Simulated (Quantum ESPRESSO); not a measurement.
# Dielectric function and optical constants of Li2O, part 3 of 3

Wanted: where Li2O starts to absorb, how strongly, and its refractive index.

Quantum ESPRESSO 7.5; DFT, PBE, plane waves with norm-conserving potentials (PseudoDojo), scalar-relativistic, independent-particle optical response without local fields and without the non-local commutator.

So far. Step 2 (Ground state): There is a gap, 5.02 eV on this mesh (points off the mesh can give less), so no carriers' term is needed.

**5. Dielectric function**

The spectrum is a sum over vertical transitions between filled and empty bands at the fixed density, so many empty bands are needed.

This step: DFT, PBE, plane waves with norm-conserving potentials (PseudoDojo), scalar-relativistic, independent-particle optical response without local fields and without the non-local commutator (Quantum ESPRESSO 7.5).

Input file epsilon.in:

```
&inputpp
  prefix = 'x'
  outdir = './tmp'
  calculation = 'eps'
/
&energy_grid
  smeartype = 'gauss'
  intersmear = 0.4
  wmin = 0.0
  wmax = 22
  nw = 500
/
```

The run is started by

```bash
> mpirun -n 4 epsilon.x -nk 4 -in epsilon.in
```

The log of the run:

```text
[banner, memory and clock lines left out]

     Broadcasting variables...

     IMPORTANT: XC functional enforced from input :
     Exchange-correlation= PBE
                           (   1   4   3   4   0   0   0)
     Any further DFT definition will be discarded

     G-vector sticks info

     Fermi energy [eV] is:  2.84196
     The system is a dielectric...
     metallic system: redefining wmin =     0.000000

     Performing eps calculation...

     xx,yy,zz plasmon frequences [eV] are:    15.852609787   15.852609786   15.852609787
```

Wall time 1.7 s (4 MPI ranks of Arm Neoverse V1, shared host); peak memory 0.04 GiB.

This step gave:

- electronic dielectric constant ε∞, mean over x, y and z (by symmetry where fewer were run): 3.513
- main peak of Im epsilon, first axis: 7.388 eV

Some rows of epsi_x.dat:

```text
# energy grid [eV]     epsi_x  epsi_y  epsi_z
#
    0.176352705    0.002338107    0.002338107    0.002338107
    1.234468938    0.017280522    0.017280522    0.017280522
    2.292585170    0.037147295    0.037147295    0.037147295
    3.350701403    0.071438954    0.071438954    0.071438954
    4.408817635    0.158197050    0.158197051    0.158197050
    5.466933868    0.991326782    0.991326784    0.991326778
    6.525050100    3.830397741    3.830397738    3.830397739
    7.583166333    5.471354643    5.471354642    5.471354642
    8.641282565    4.100115240    4.100115240    4.100115238
    9.699398798    0.888372770    0.888372769    0.888372769
   10.757515030    2.462854059    2.462854060    2.462854063
   11.815631263    3.365124054    3.365124054    3.365124054
   12.873747495    3.942232450    3.942232450    3.942232450
   13.931863727    2.790784805    2.790784804    2.790784805
   14.989979960    1.464891190    1.464891190    1.464891190
   16.048096192    1.021235030    1.021235029    1.021235029
   17.106212425    0.929627331    0.929627331    0.929627331
   18.164328657    0.871597337    0.871597337    0.871597337
   19.222444890    0.729024302    0.729024302    0.729024302
   20.280561122    0.503292727    0.503292727    0.503292727
   21.338677355    0.355178806    0.355178806    0.355178806
```

Values under the direct gap are tails of Lorentzian lines. Table of Im ε, any direction by photon energy; read off at these points:

```
photon energy (eV)  Im ε, any direction
               0.0                    0
               1.0               0.0137
               2.0               0.0308
               3.0               0.0573
               4.0                0.112
               5.0                0.329
               6.0                 2.07
               7.0                 5.92
               7.4                 6.13
               8.0                 4.87
               9.0                 2.80
              10.0                0.733
              11.0                 3.36
              12.0                 3.27
              12.8                 3.98
              13.0                 3.87
              14.0                 2.75
              15.0                 1.45
              16.0                 1.06
              17.0                0.939
              18.0                0.982
              19.0                0.759
              20.0                0.534
              21.0                0.459
              22.0                0.381
```

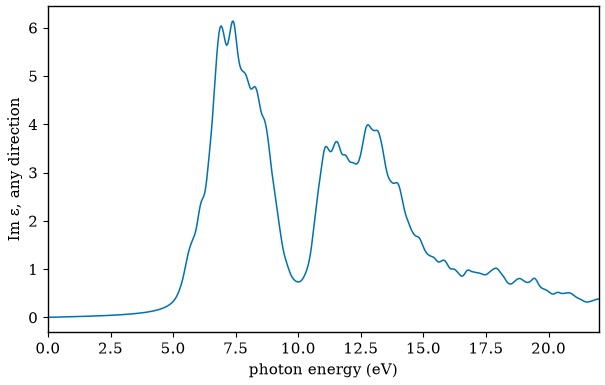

Im ε, any direction, plotted against photon energy.

The Re ε, any direction by photon energy:

```
photon energy (eV)  Re ε, any direction
                 0                 3.51
                 2                 3.65
                 4                 4.27
                 6                 6.31
                 8                 1.42
                10                 1.66
                12                 1.26
                14               -0.739
                16               -0.281
                18               0.0339
                20                0.148
                22                0.511
```

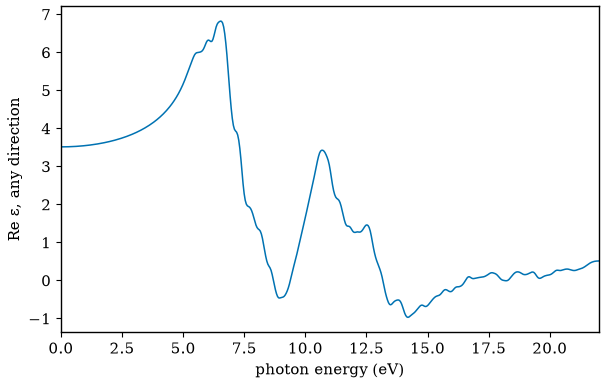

Re ε, any direction, plotted against photon energy.

The refractive index n and extinction k by photon energy:

```
photon energy (eV)      n        k
                 0   1.87        0
                 2   1.91  0.00805
                 4   2.07   0.0271
                 6   2.55    0.406
                 8   1.80     1.35
                10   1.32    0.278
                12   1.54     1.06
                14   1.03     1.34
                16  0.637    0.829
                18  0.713    0.689
                20  0.593    0.451
                22  0.758    0.252
```

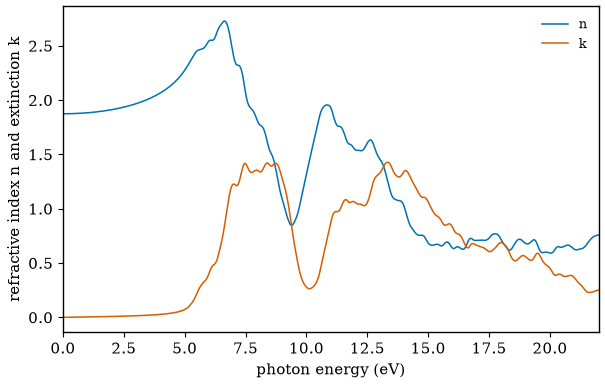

Refractive index n and extinction k, plotted against photon energy.

The loss function −Im 1/ε at q → 0, any direction has structure finer than the step of the table below, so its rows give means over 1 eV, whole bins alone (the curve runs from 0 to 22 eV). Peaks (eV: height): 9.5: 0.790, 18.4: 1.41, 20.1: 1.78.

Values under the direct gap are tails of Lorentzian lines. Loss function −Im 1/ε at q → 0, any direction against energy loss; means over each step:

```
energy loss (eV)  loss function −Im 1/ε at q → 0, any direction
               1                                        0.00110
               2                                        0.00232
               3                                        0.00386
               4                                        0.00626
               5                                         0.0144
               6                                         0.0467
               7                                          0.103
               8                                          0.188
               9                                          0.409
              10                                          0.332
              11                                          0.170
              12                                          0.256
              13                                          0.257
              14                                          0.362
              15                                          0.595
              16                                          0.911
              17                                           1.08
              18                                           1.12
              19                                           1.24
              20                                           1.60
              21                                           1.54
```

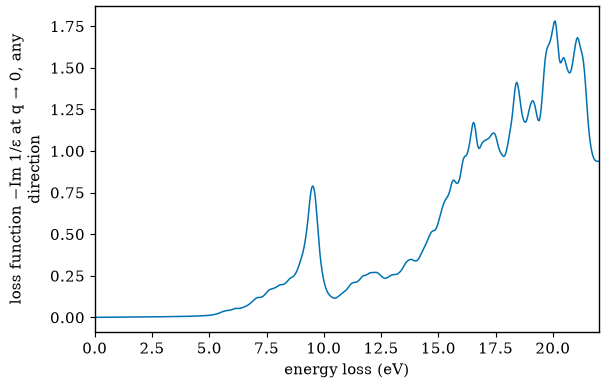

Loss function −Im 1/ε at q → 0, any direction against energy loss.

The reflectivity at normal incidence, any direction has structure finer than the step of the table below, so its rows give means over 1 eV, whole bins alone (the curve runs from 0 to 22 eV). Peaks (eV: height): 8.9: 28.7, 14.2: 33.4, 18.3: 17.7, 19.6: 16.1.

Table of reflectivity at normal incidence, any direction by photon energy; means over each step:

```
photon energy (eV)  reflectivity at normal incidence, any direction (%)
                 1                                                 9.39
                 2                                                 9.82
                 3                                                 10.6
                 4                                                 12.2
                 5                                                 15.4
                 6                                                 20.1
                 7                                                 26.4
                 8                                                 26.0
                 9                                                 24.9
                10                                                 5.66
                11                                                 16.1
                12                                                 18.6
                13                                                 25.4
                14                                                 30.7
                15                                                 29.4
                16                                                 22.8
                17                                                 15.3
                18                                                 15.0
                19                                                 12.4
                20                                                 12.8
                21                                                 8.70
```

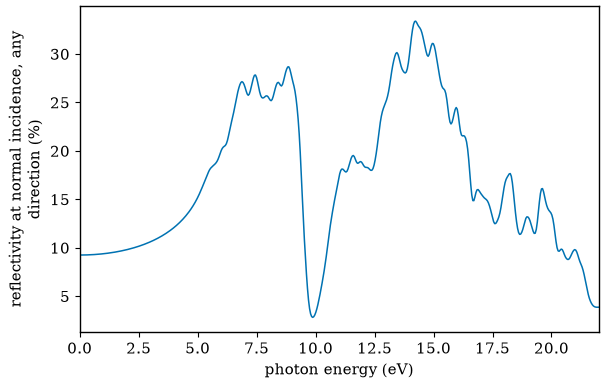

Reflectivity at normal incidence, any direction against photon energy.

At chosen wavelengths:

```
wavelength (nm)     n      k  R (%)     1/α
           1064  1.89  0.004    9.4   20 µm
            800  1.90  0.006    9.6   11 µm
            450  1.95  0.013   10.4  2.8 µm
            405  1.97  0.015   10.7  2.1 µm
            365  2.00  0.018   11.1  1.6 µm
            248  2.27  0.072   15.2  273 nm
            193  2.67  0.611   22.9   25 nm
```

Below the direct gap, k and the depth come from the tails of the Lorentzian lines, not from transitions.

Rows near the edge hang on the gap, which this functional as a rule makes too small, and phonon-assisted absorption is left out.

**6. Outcome**

| Item | Value |
| --- | --- |
| electronic dielectric constant ε∞, mean over x, y and z (by symmetry where fewer were run) (independent particles) | 3.51 |
| main peak of Im epsilon, first axis | 7.39 eV |

At this level (PBE, independent particles) Li2O has ε∞ = 3.51 and n = 1.88 at 1550 nm, and Im ε peaks at 7.4 eV. Distinct maxima of Im ε, read by a parabola through the highest points, lie at 6.92 eV (6.0), 7.39 eV (6.1), 11.53 eV (3.6) and 12.78 eV (4.0). Excitons and phonon-assisted transitions are missing, and so are local fields; PBE gaps are as a rule too small, which pulls the onset down and ε∞ up. epsilon.x leaves out the commutator of the non-local potential, so its intensities are off, as a rule too high. The sum runs over mesh points, so small or evenly spaced maxima can still be ripples of the mesh.

[Machine, clock, banner and «Message from routine» lines are left out of the logs.]

[Logs are printed without paths, hosts, clocks, repeated set-up lines and the standing remarks that a program may print on its own settings, such as how far it seeks lower states.]

[Hosts, paths, dates, database ids (printed as entryN), source tags and the programs' standing remarks are cut or masked in the printed files.]
